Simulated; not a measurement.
# MnCuAs: a series of runs

A sequence of runs on MnCuAs, in the order made. Open shells can settle in several states, so each run is read by itself.

Program: an electronic-structure code. Level of theory: DFT PBE, scalar-relativistic, plane waves, PAW. These are calculated values, not measurements.

1 further run of the same task is left out (it didn't finish).

### Step 1. Starting point

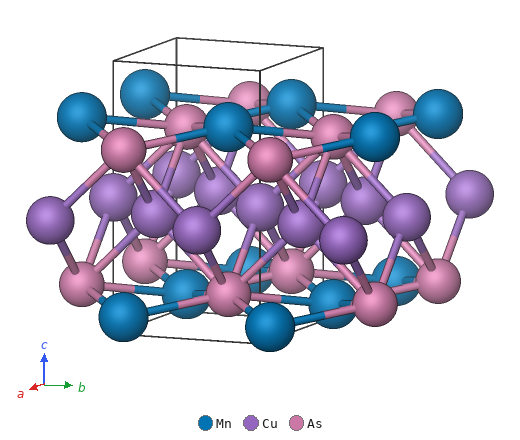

The starting structure, seen slightly off an axis (manganese blue, copper purple, arsenic pink). 2×2×1 cells are drawn. Atoms on the faces are drawn again on the opposite ones.

Coordinates:

```
CELL_PARAMETERS angstrom
3.69949 0.00000 0.00000
0.00000 3.69949 0.00000
0.00000 0.00000 6.40842
ATOMIC_POSITIONS crystal
Mn 0.00000 0.50000 0.16402
Mn 0.50000 0.00000 0.83598
Cu 0.00000 0.00000 0.50000
Cu 0.50000 0.50000 0.50000
As 0.00000 0.50000 0.77625
As 0.50000 0.00000 0.22375
```

### Step 2. Single point

File input.yaml:

```yaml
crystal:
  lattice:
    - [3.699491, 0.0, 0.0]
    - [0.0, 3.699491, 0.0]
    - [0.0, 0.0, 6.408422]
  atoms:
    - { symbol: Mn, position: [0.0, 0.5, 0.16402], spin: 4.0 }
    - { symbol: Mn, position: [0.5, 0.0, 0.83598], spin: 4.0 }
    - { symbol: Cu, position: [0.0, 0.0, 0.5] }
    - { symbol: Cu, position: [0.5, 0.5, 0.5] }
    - { symbol: As, position: [0.0, 0.5, 0.776246] }
    - { symbol: As, position: [0.5, 0.0, 0.223754] }
basis:
  ecutwfc: 420
kpoints:
  mp_grid: { grid: [6, 6, 4] }
hamiltonian:
  xc: pbe
scf:
  occupations: { method: gaussian, width: 0.1 }
output:
  forces: true
  stress: true
  eigenvalues: true
  populations: true
magnetization:
  spin_polarized: true
```

Command:

```sh
dft run input.yaml --threads 1 --pin off --max-ram 2560MiB --backend cpu --events-out ev --progress --plain --runs-dir out
```

Log:

```text
Warning: RAYON_NUM_THREADS=1 ignored (pool sized by the plan → 1); use --threads N
Engine: dft, aarch64-unknown-linux-gnu
Pseudopotentials: kind: paw
Pseudopotential: Mn, paw, valence charge 15, recommended cutoff 420 eV (normal), Mn.paw
Pseudopotential: Cu, paw, valence charge 19, recommended cutoff 420 eV (normal), Cu.paw
Pseudopotential: As, paw, valence charge 15, recommended cutoff 420 eV (normal), As.paw
Functional definition: PBE
  parameter kappa = 0.804
  parameter beta = 0.06672455060314922
  exchange = pbe_x(kappa = kappa, mu = beta*pi^2/3)
  correlation = pbe_c(beta = beta)
Crystal: 6 atoms, lattice volume = 87.707 Å³
Basis set: ecut = 420 eV, 1717 PW (Γ), exchange–correlation on 50×50×90 points (8 copies of the dense FFT grid, shifted against one another)
Bands: 64, of which v1, the nominal top of the filled ones, is band 49 counted from 1 (48 counted from 0)
Symmetry: 16 space group operations
Space group: P4/nmm (ITA 129), of the structure as read, at distance tolerance 4.4e-5 Å
Magnetic group: BNS 129.411 (UNI 1071), of the structure as read, at distance tolerance 4.4e-5 Å
k-points: 30 of 144
Non-local potential: Mn, projectors of the file, l = 0: 3, l = 1: 2, l = 2: 3, l = 3: 1
Non-local potential: Cu, projectors of the file, l = 0: 3, l = 1: 2, l = 2: 3, l = 3: 1
Non-local potential: As, projectors of the file, l = 0: 2, l = 1: 2, l = 2: 3, l = 3: 1
PAW form: soft (Blöchl's): semilocal exchange-correlation on the pseudo side does not see the compensation charge
PAW one-centre angular grid: Mn, 590 points (default); XC on 64 Gauss nodes
PAW one-centre angular grid: Cu, 590 points (default); XC on 64 Gauss nodes
PAW one-centre angular grid: As, 590 points (default); XC on 64 Gauss nodes
Initial density: superposition of atomic densities (chi_scale 0.1, normalization cell)
Starting moments: Σ|m| = 8 μB on 2 of 6 sites
Initial wavefunctions: pseudopotential atomic-orbital guess
Functional: x = pbe(κ = 0.804, μ = 0.2195149727645171), c = pbe(β = 0.06672455060314922)
SCF iter   1: F=—  HF=-30761.577874 eV  |F-HF|=—  |Δ(HF+E_count)|=         —  Δρ=1.26e-1 (↑1.01e-1 ↓1.26e-1)  dr2=4.00e1  dr2_m=1.74e-1  M=7.424 μB ∫|m|=7.733 μB  β_m=0.30  ethr=3.10e-3  ⟨swp⟩=4.9  Hψ=11899  notcnv=0  defer=48
Mixer restart at iter 1: flushing history
preconditioner: auto → Kerker (q_TF=auto, 2.779 Å⁻¹)  [metal: Δε(μ)=0.003 eV  Ē_g=7.842 eV  σ=0.100 eV  W_gap=0.02  n_scr=36 (ndim 8)  ℏωp=26.9 eV  f_vac=0.000  D(μ)=6.71/eV (n_scr^D=66)]
spin=Collinear: Kerker preconditioning applied to the charge; magnetization (m = ρ↑ − ρ↓) channel mixes plain (no charge-response kernel on spin).
SCF iter   2: F=—  HF=-30760.911361 eV  |F-HF|=—  |Δ(HF+E_count)|=   6.67e-1  Δρ=3.23e-2 (↑3.23e-2 ↓3.15e-2)  dr2=1.17e0  dr2_m=3.94e-2  M=7.298 μB ∫|m|=7.679 μB  β_m=0.27  ethr=3.10e-3  ⟨swp⟩=3.0  Hψ=9083  notcnv=0  defer=350
SCF iter   3: F=—  HF=-30760.024300 eV  |F-HF|=—  |Δ(HF+E_count)|=   8.87e-1  Δρ=1.75e-2 (↑1.27e-2 ↓1.75e-2)  dr2=1.21e0  dr2_m=3.12e-2  M=7.216 μB ∫|m|=7.629 μB  β_m=0.40  ethr=1.20e-3  ⟨swp⟩=2.3  Hψ=7955  notcnv=0  defer=360
SCF iter   4: F=—  HF=-30760.243562 eV  |F-HF|=—  |Δ(HF+E_count)|=   2.19e-1  Δρ=1.39e-2 (↑8.69e-3 ↓1.39e-2)  dr2=7.41e-1  dr2_m=2.53e-2  M=7.033 μB ∫|m|=7.521 μB  β_m=0.63  ethr=1.20e-3  ⟨swp⟩=2.0  Hψ=5213  notcnv=0  defer=366
SCF iter   5: F=—  HF=-30760.286138 eV  |F-HF|=—  |Δ(HF+E_count)|=   4.26e-2  Δρ=7.77e-3 (↑7.12e-3 ↓7.77e-3)  dr2=1.07e-1  dr2_m=1.36e-3  M=6.858 μB ∫|m|=7.413 μB  β_m=0.78  ethr=7.56e-4  ⟨swp⟩=2.1  Hψ=5778  notcnv=0  defer=367
SCF iter   6: F=—  HF=-30760.289699 eV  |F-HF|=—  |Δ(HF+E_count)|=         —  Δρ=3.74e-3 (↑2.85e-3 ↓3.74e-3)  dr2=2.11e-2  dr2_m=4.30e-4  M=6.914 μB ∫|m|=7.458 μB  β_m=0.78  ethr=1.09e-4  ⟨swp⟩=2.4  Hψ=5378  notcnv=0  defer=356
Mixer restart at iter 6: flushing history
SCF iter   7: F=—  HF=-30760.297084 eV  |F-HF|=—  |Δ(HF+E_count)|=   7.39e-3  Δρ=3.55e-3 (↑3.49e-3 ↓3.55e-3)  dr2=2.69e-2  dr2_m=1.30e-4  M=6.918 μB ∫|m|=7.464 μB  β_m=0.60  ethr=2.15e-5  ⟨swp⟩=2.0  Hψ=7306  notcnv=0  defer=356
SCF iter   8: F=—  HF=-30760.289392 eV  |F-HF|=—  |Δ(HF+E_count)|=   7.69e-3  Δρ=9.81e-4 (↑6.47e-4 ↓9.81e-4)  dr2=1.59e-3  dr2_m=7.46e-5  M=6.920 μB ∫|m|=7.466 μB  β_m=0.62  ethr=2.15e-5  ⟨swp⟩=2.0  Hψ=7136  notcnv=0  defer=356
SCF iter   9: F=—  HF=-30760.289315 eV  |F-HF|=—  |Δ(HF+E_count)|=   7.68e-5  Δρ=3.48e-4 (↑2.29e-4 ↓3.48e-4)  dr2=1.15e-4  dr2_m=4.63e-5  M=6.924 μB ∫|m|=7.470 μB  β_m=0.60  ethr=1.63e-6  ⟨swp⟩=2.0  Hψ=5327  notcnv=0  defer=356
SCF iter  10: F=—  HF=-30760.289295 eV  |F-HF|=—  |Δ(HF+E_count)|=   2.01e-5  Δρ=1.90e-4 (↑1.87e-4 ↓1.90e-4)  dr2=6.63e-5  dr2_m=1.05e-5  M=6.925 μB ∫|m|=7.471 μB  β_m=0.80  ethr=1.17e-7  ⟨swp⟩=2.0  Hψ=5779  notcnv=0  defer=356
SCF iter  11: F=—  HF=-30760.289304 eV  |F-HF|=—  |Δ(HF+E_count)|=   9.52e-6  Δρ=1.15e-4 (↑1.15e-4 ↓1.10e-4)  dr2=2.78e-5  dr2_m=2.27e-6  M=6.925 μB ∫|m|=7.472 μB  β_m=0.69  ethr=6.76e-8  ⟨swp⟩=1.0  Hψ=3840  notcnv=0  defer=356
SCF iter  12: F=—  HF=-30760.289300 eV  |F-HF|=—  |Δ(HF+E_count)|=   3.82e-6  Δρ=3.07e-5 (↑2.91e-5 ↓3.07e-5)  dr2=2.95e-6  dr2_m=4.77e-8  M=6.925 μB ∫|m|=7.472 μB  β_m=0.84  ethr=2.84e-8  ⟨swp⟩=2.0  Hψ=4761  notcnv=0  defer=356
SCF iter  13: F=—  HF=-30760.289300 eV  |F-HF|=—  |Δ(HF+E_count)|=   3.50e-7  Δρ=1.60e-5 (↑1.60e-5 ↓8.53e-6)  dr2=4.98e-7  dr2_m=2.52e-8  M=6.925 μB ∫|m|=7.472 μB  β_m=0.69  ethr=3.01e-9  ⟨swp⟩=2.0  Hψ=4881  notcnv=0  defer=356
SCF iter  14: F=—  HF=-30760.289300 eV  |F-HF|=—  |Δ(HF+E_count)|=   6.59e-8  Δρ=3.43e-6 (↑3.43e-6 ↓3.29e-6)  dr2=3.15e-8  dr2_m=1.37e-9  M=6.925 μB ∫|m|=7.472 μB  β_m=0.84  ethr=5.08e-10  ⟨swp⟩=2.0  Hψ=4321  notcnv=0  defer=356
SCF iter  15: F=-30760.289300 eV  HF=-30760.289300 eV  |F-HF|=8.47e-9  |Δ(HF+E_count)|=   4.48e-9  Δρ=2.65e-6 (↑1.89e-6 ↓2.65e-6)  dr2=1.25e-8  dr2_m=2.11e-10  M=6.925 μB ∫|m|=7.472 μB  ethr=3.21e-11  ⟨swp⟩=7.8  Hψ=16043  notcnv=0
SCF 1 converged in 15 iterations: F = -30760.289300 eV  dr2 = 1.25e-8
WARN: an SCF from antiferromagnetic starting moments (-4.00, 4.00, 0.00, 0.00, 0.00, 0.00 Bohr magnetons, atom by atom) was not made, by what the run has read of turns of its moments that order reads lower: the deck asks for what bars it, or types moments that do (magnetization.spin_polarized, in the input reference, names some of the keys), or the run goes by scf.lower_state_search: light, the default, which as a rule tries one only behind a close that has lost an order of both signs, or on which an open d or half-filled 4f shell of a PAW file has lost a moment that was set nearer to Hund's than to what is left; or, under a Hubbard U, one that names an f shell that the input leaves bare beside given moments, or a larger moment for a shell of low spin that is given one. standard, with a start from the atoms, tries one behind each close (in a relaxation, ahead of its steps or at their end). To set out from that order, type those moments (crystal.atoms[].spin; where shells were raised to Hund's moment, beside crystal.symmetry.detect: false) under scf.lower_state_search: light. The bands of the close that named these starting moments, or of the one ahead of a search that led to it (under cold or Methfessel-Paxton smearing those of the Gaussian ahead of it) read a cost of -301.68 meV for the turn to them, carried on from a small turn (-301.68 by the pairs of d shells alone)
SCF converged after 15 iterations
Magnetization: 6.9248 μB (52.4624 up, 45.5376 down)
Absolute magnetization: 7.4787 μB (∫|ρ↑−ρ↓|, with the PAW one-centre terms)
Spin contamination: 0.3228 ħ² per cell (⟨S²⟩ above its minimum at these occupations)
Per-site moments (μB) at R_I (Å): [(3.317475676993268, 1.0250705159590499), (3.317475676993267, 1.02507051595905), (0.020505009928998997, 1.0561549860197743), (0.020505009928999292, 1.0561549860197743), (-0.04166782761434247, 1.0250705159590499), (-0.04166782761434217, 1.02507051595905)]
Free energy (F): -30760.289300 eV
Harris-Foulkes:  -30760.289300 eV  (|F-HF|=8.47e-9)
Internal energy: -30760.267652 eV  (E = F + TS)
E sigma→0 (E₀):  -30760.278476 eV
Entropy (-TS):   -0.021648 eV (-3.608 meV/atom)
Fermi energy:    15.407814 eV
--- Per-component energies (eV) ---
  E_band       = -1598.000368
  E_kinetic    = 1414.948797
  E_local      = -16235.044002  (includes V_loc(G=0)·N_el)
  E_nonlocal   = -56.954365
  E_hartree    = 7510.910390
  E_xc         = -562.639248
  E_vxc        = -677.883017  (∫ρ·V_xc dr)
  E_paw        = -9613.017720  (= ΣΔE_a)
  E_vpaw       = -1064.902606  (= ΣTr[D̂ρ^β])
  E_aug_tail   = 0.000504  (compensation charges beyond the density's cutoff)
  E_ewald      = -13218.472009
  E_smearing   = -0.021648  (= −TS)
  E_closure    = -0.000000  (closes the sum)
  Σ components = -30760.289300   (vs F -30760.289300, Δ=0.00e0)
--- Forces (eV/Å), atoms counted from 1 ---
  atom   1  Mn     0.00000000     0.00000000    -0.07005778
  atom   2  Mn     0.00000000     0.00000000     0.07005778
  atom   3  Cu     0.00000000     0.00000000    -0.00000000
  atom   4  Cu     0.00000000     0.00000000    -0.00000000
  atom   5  As     0.00000000     0.00000000     0.10607797
  atom   6  As     0.00000000     0.00000000    -0.10607797
  max |Σ_I F_I| component: 5.55e-17 eV/Å
--- Stress (GPa, compression-positive) ---
       -0.846120       0.000000       0.000000
        0.000000      -0.846120       0.000000
        0.000000       0.000000      -0.693272
  P = ⅓ Tr σ = -0.7952 GPa (-7.952 kbar)
--- Band table (eV; the first three rows and the last of 60) ---
  k-point 0 ↑: bands = ["-97.8792", "-97.8726", "-65.6639", "-65.6623", "-55.2902", "-55.2827", "-55.2571", "-55.2571", "-55.2180", "-55.2180", "-34.4951", "-34.4951", "-34.4878", "-34.4878", "-34.3135", "-34.3034", "-20.7320", "-20.7316", "-20.7176", "-20.7176", "-20.7163", "-20.7163", "-20.7162", "-20.7156", "-20.7085", "-20.7078", "1.8298", "3.2729", "7.9991", "10.3716", "10.6219", "10.6219", "10.9883", "11.2280", "11.4806", "11.6635", "12.0319", "12.0319", "12.3902", "12.5405", "12.5405", "12.7019", "12.7839", "12.8042", "12.9897", "13.0699", "13.1333", "13.2959", "13.2959", "13.4793", "13.4793", "16.0980", "16.0980", "16.2643", "16.2841", "17.8291", "20.0662", "20.5055", "20.5055", "21.2238", "22.2136", "22.8268", "23.9624", "25.3115"]
  k-point 1 ↑: bands = ["-97.8792", "-97.8727", "-65.6639", "-65.6623", "-55.2902", "-55.2827", "-55.2571", "-55.2571", "-55.2180", "-55.2180", "-34.4951", "-34.4951", "-34.4878", "-34.4878", "-34.3134", "-34.3034", "-20.7320", "-20.7316", "-20.7175", "-20.7175", "-20.7163", "-20.7163", "-20.7161", "-20.7156", "-20.7084", "-20.7079", "1.9962", "2.9974", "8.2900", "10.0593", "10.6549", "10.6549", "10.9913", "11.3316", "11.6110", "11.7116", "12.0688", "12.0688", "12.1160", "12.3845", "12.3845", "12.6994", "12.7567", "12.9388", "12.9388", "12.9713", "13.0778", "13.0941", "13.1333", "14.1449", "14.1449", "15.6005", "15.7863", "15.7863", "17.1569", "17.9792", "20.1058", "20.2426", "20.8015", "20.8015", "21.0182", "23.9345", "24.5935", "25.3056"]
  k-point 2 ↑: bands = ["-97.8792", "-97.8726", "-65.6639", "-65.6623", "-55.2902", "-55.2827", "-55.2571", "-55.2571", "-55.2180", "-55.2180", "-34.4951", "-34.4951", "-34.4878", "-34.4878", "-34.3134", "-34.3035", "-20.7320", "-20.7315", "-20.7175", "-20.7175", "-20.7164", "-20.7164", "-20.7161", "-20.7157", "-20.7082", "-20.7081", "2.4402", "2.4526", "8.7132", "9.5848", "10.6914", "10.6914", "10.9943", "11.5218", "11.7069", "11.8201", "11.8845", "12.0771", "12.0771", "12.2858", "12.2858", "12.6991", "12.7329", "12.7875", "12.7875", "13.0714", "13.1151", "13.1333", "13.1432", "14.9005", "14.9005", "15.1507", "15.1507", "15.2624", "17.7407", "18.0667", "19.4648", "20.1583", "20.8336", "21.1695", "21.1695", "23.0439", "24.4397", "24.4397"]
  k-point 29 ↓: bands = ["-97.8223", "-97.8223", "-61.9923", "-61.9923", "-55.2236", "-55.2236", "-55.2160", "-55.2160", "-55.1692", "-55.1692", "-30.8412", "-30.8412", "-30.8317", "-30.8317", "-30.8294", "-30.8294", "-20.7263", "-20.7263", "-20.7253", "-20.7253", "-20.7229", "-20.7229", "-20.7218", "-20.7218", "-20.7159", "-20.7159", "3.9995", "3.9995", "9.1799", "9.1799", "10.2804", "10.2804", "10.9210", "10.9210", "11.3805", "11.3805", "11.4459", "11.4459", "12.2072", "12.2072", "12.4205", "12.4205", "13.5030", "13.5030", "14.5183", "14.5183", "16.2586", "16.2586", "16.7856", "16.7856", "17.0968", "17.0968", "17.2335", "17.2335", "18.3559", "18.3559", "19.1681", "19.1681", "20.3239", "20.3239", "22.1444", "22.1444", "28.3808", "28.3808"]
--- Löwdin populations: 6 sites ---
  site symbol       q [e]    m [muB]
     0     Mn     14.3604     3.5619
     1     Mn     14.3604     3.5619
     2     Cu     18.5009    -0.0063
     3     Cu     18.5009    -0.0063
     4     As     15.7609    -0.0610
     5     As     15.7609    -0.0610
  spilling = 0.007711 (of n_electrons = 98.000000)
```

Caution: the run may have ended on a state that is not the lowest.

Run time: 43 s. Hardware: 1 thread of Arm Neoverse V1, shared host; peak memory 0.56 GiB.

(Continued in part 2 of 2.)
